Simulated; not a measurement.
# Li2SiSnS4: what the electrons do

Space group I-42m. The cell comes from a database of computed structures, not from a measurement.

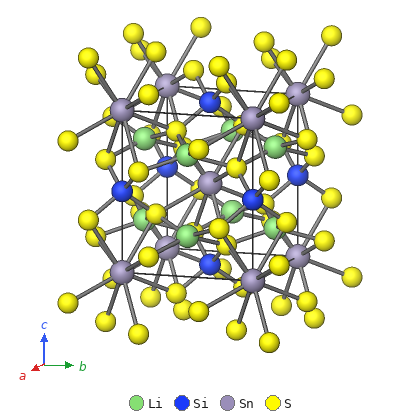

The conventional cell.

```yaml
crystal:
  lattice:
    - [6.47047, 0.00000, 0.00000]
    - [0.00000, 6.47047, 0.00000]
    - [0.00000, 0.00000, 7.72884]
  atoms:
    - { symbol: Li, position: [0.50000, 0.00000, 0.25000] }
    - { symbol: Li, position: [0.00000, 0.50000, 0.75000] }
    - { symbol: Li, position: [0.00000, 0.50000, 0.25000] }
    - { symbol: Li, position: [0.50000, 0.00000, 0.75000] }
    - { symbol: Si, position: [0.00000, 0.00000, 0.50000] }
    - { symbol: Si, position: [0.50000, 0.50000, 0.00000] }
    - { symbol: Sn, position: [0.00000, 0.00000, 0.00000] }
    - { symbol: Sn, position: [0.50000, 0.50000, 0.50000] }
    - { symbol: S, position: [0.30801, 0.30801, 0.15830] }
    - { symbol: S, position: [0.80801, 0.80801, 0.65830] }
    - { symbol: S, position: [0.80801, 0.19199, 0.34170] }
    - { symbol: S, position: [0.30801, 0.69199, 0.84170] }
    - { symbol: S, position: [0.19199, 0.80801, 0.34170] }
    - { symbol: S, position: [0.69199, 0.30801, 0.84170] }
    - { symbol: S, position: [0.19199, 0.19199, 0.65830] }
    - { symbol: S, position: [0.69199, 0.69199, 0.15830] }
```

Level of theory: DFT r2SCAN, scalar-relativistic, plane waves, PAW.

Core electrons are frozen (PAW), so the maps are meaningful between the atoms, not at the nuclei.

## 1. Bonding charge

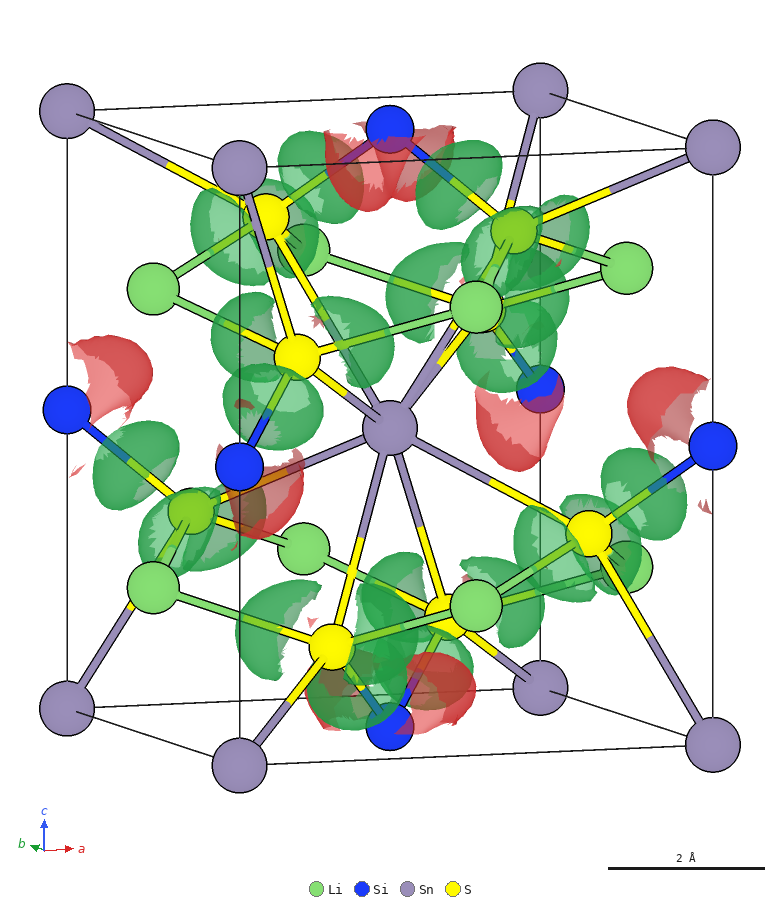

Density of the crystal less the sum of free-atom densities: green surfaces at +0.06 and red ones at −0.06 e/Å³, in the conventional cell seen slightly off an axis (the regions close to the nuclei are left out). Cores are masked to 0.8 Å (Li), 0.8 Å (Si), 0.9 Å (Sn) and 0.7 Å (S).

Q: Where does charge go when the atoms form this crystal?

A: S–Si (2.14 Å): Δρ is +0.23 e/Å³ at the midpoint, where it peaks: bond charge of a polar bond.
- Li–S (2.45 Å): Δρ is +0.07 e/Å³ at the midpoint.
- S–Sn (3.07 Å): Δρ is +0.012 e/Å³ at the midpoint, so little or no bond charge builds up halfway.
- Over the whole cell, outside the masked cores, the largest gain, 0.24 e/Å³, lies 1.0 Å from a sulfur nucleus and 1.2 Å from a silicon one, and the largest loss lies at the edge of the masked core of Si.
- In all about 0.23 e an atom is rearranged against the free atoms.
- Bader charges: Li +0.89, Si +2.68, Sn +1.14 and S −1.40 e.

## 2. States by energy

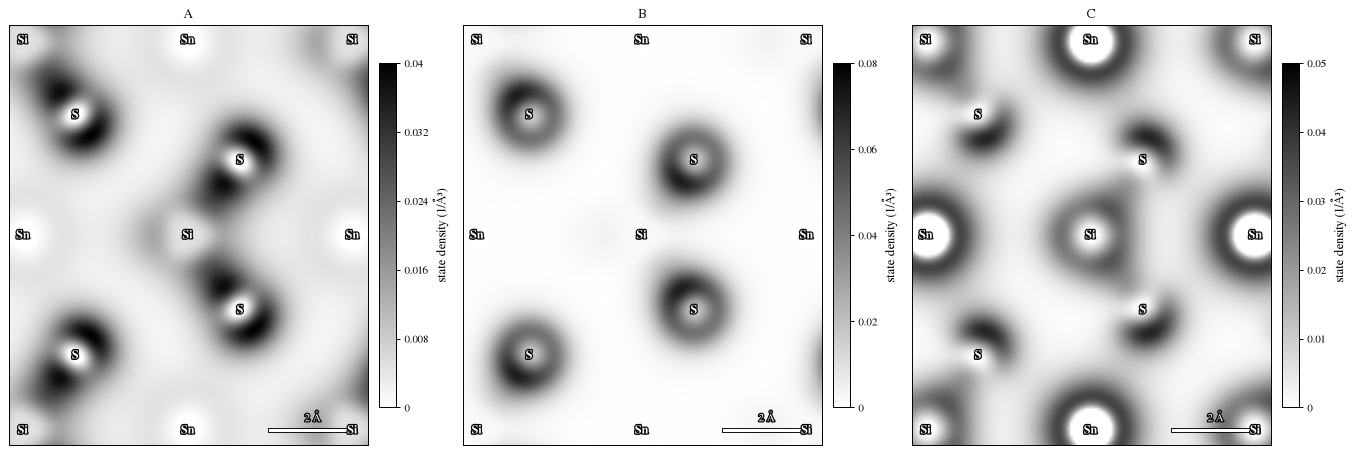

Li2SiSnS4: densities of the states in three energy windows, on the (11̄0) plane of the conventional cell.

Q: Match the panels to the energy ranges (zero at the valence-band maximum): −12.7 to −12.0 eV, −7.5 to −5.0 eV and −5.0 to −2.5 eV.

A: Panel A: −5.0 to −2.5 eV, the middle third of the upper valence band, mainly S 3p (70 %) and Si 3p (15 %).
Panel B: −12.7 to −12.0 eV, a separate group of bands (semicore or deep states), mainly S 3s (80 %) and Si 3p (15 %).
Panel C: −7.5 to −5.0 eV, the lower third of the upper valence band, mainly S 3p (40 %), Sn 5s (30 %) and Si 3s (15 %).
The characters are Löwdin shares on a minimal set of atomic orbitals.

## 3. Doping

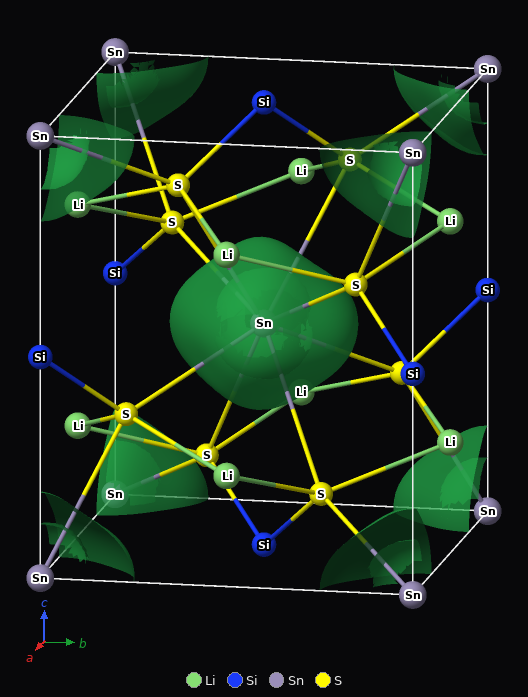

Where the extra electron sits when 0.25 electron is added to the 8-atom cell of the calculation (uniform compensating background, atoms fixed); the change of density for each carrier, counted positive where the carrier is: green surfaces at +0.02, none at −0.02 1/Å³, in the conventional cell seen slightly off an axis (the regions close to the nuclei are left out). Cores are masked to 0.8 Å (Li), 0.8 Å (Si), 0.9 Å (Sn) and 0.7 Å (S).

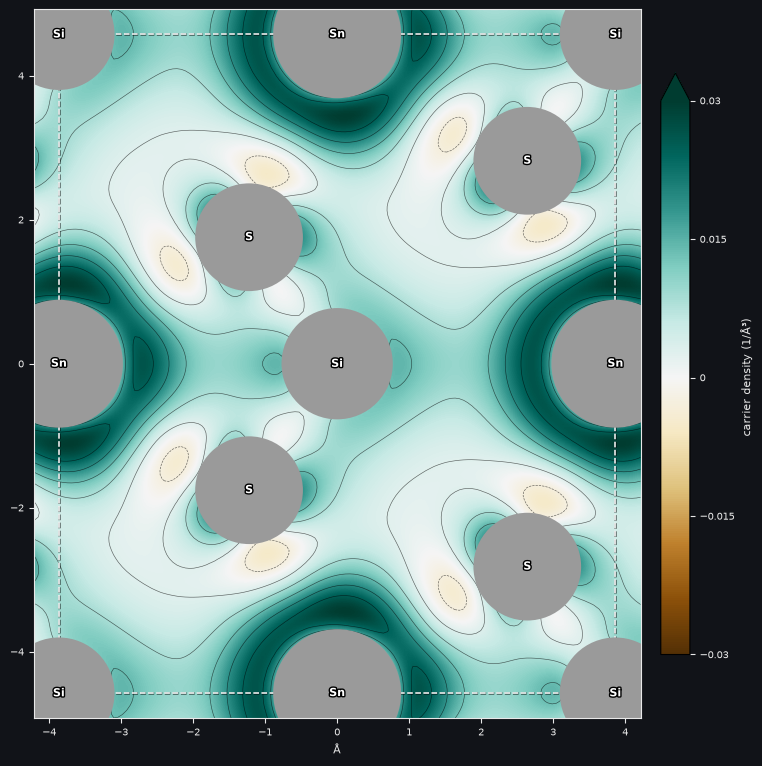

The same field as a map on the (110) plane of the conventional cell, with grey discs over the atomic cores.

Q: Where does the doped charge go?

A: Summed over atomic cells sized by the Bader volumes, the added electron divides as S about 60 %, Sn about 35 %, Si little and Li little; the most favoured element is Sn, which fills 15 % of the volume.
Over the whole cell, outside the cores, it is densest 1.1 Å from a tin nucleus.
The counter-flow of charge adds up to under 0.1 e for each carrier.
These are shares of the net change, screening included; the states that take the carrier can be more concentrated.

## 4. Change of volume

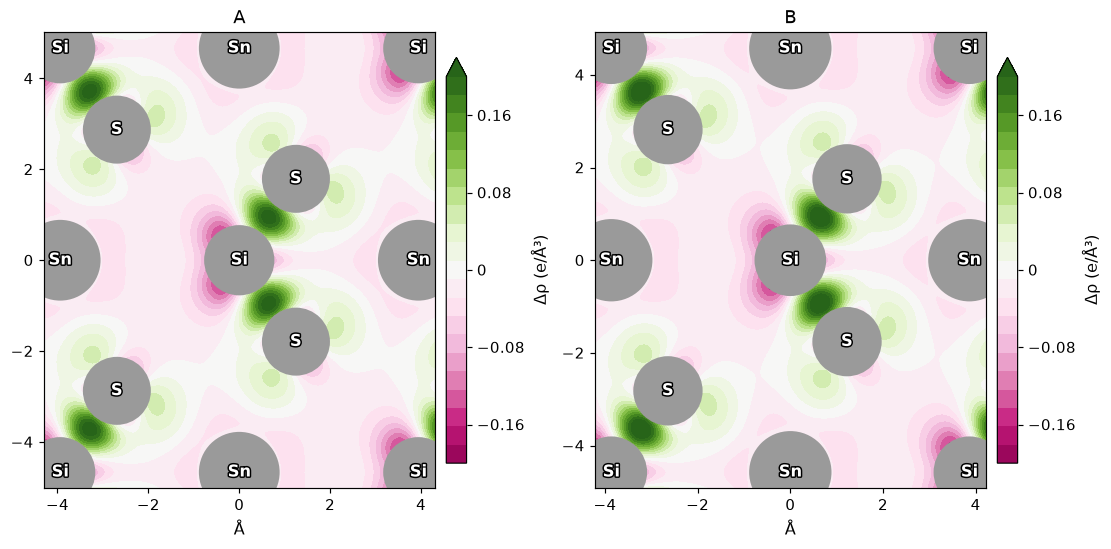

Li2SiSnS4: deformation density on the (11̄0) plane of the conventional cell at two volumes, with the same fractional coordinates and one colour scale. Grey discs cover the cores. Panel A has 106 % of the volume of panel B.

Q: How do bonds, bonding charge and pressure respond to this change of volume?

A: From B to A, S–Si goes from 2.14 to 2.18 Å, and Δρ at its midpoint from +0.23 to +0.21 e/Å³.
From B to A, S–Sn goes from 3.07 to 3.13 Å, and Δρ at its midpoint from +0.012 to +0.011 e/Å³.
The pressure is −1.0 GPa in B and −4.2 GPa in A.
Bader charges in B: Li +0.89, Si +2.68, Sn +1.14 and S −1.40 e; in A: Li +0.90, Si +2.58, Sn +1.13 and S −1.38 e.
The rearranged charge is 0.23 e an atom in B and 0.23 e in A.
The scaled cell isn't relaxed: forces reach 0.6 eV/Å.

## 5. Putting it together

The electron favours Sn (35 % of it on 15 % of the volume), in line with the bottom of the conduction band, which is mainly Sn 5p. A carrier enters the states at the band edge, and screening then spreads part of it over the cell. The two pressures give a mean stiffness −ΔP/Δln V of about 54 GPa over this range, with the atoms held at their fractional positions.

Time and hardware: 4 timed runs behind this (inputs of 8 atoms) took 28 to 75 s of wall time each, on 2 threads of Arm Neoverse N1. Launch command: `dft run input.yaml --threads 2 --pin off --max-ram 4096MiB --backend cpu --events-out ev --progress --plain --runs-dir out`. The hosts were shared with other jobs. The program was a development build.
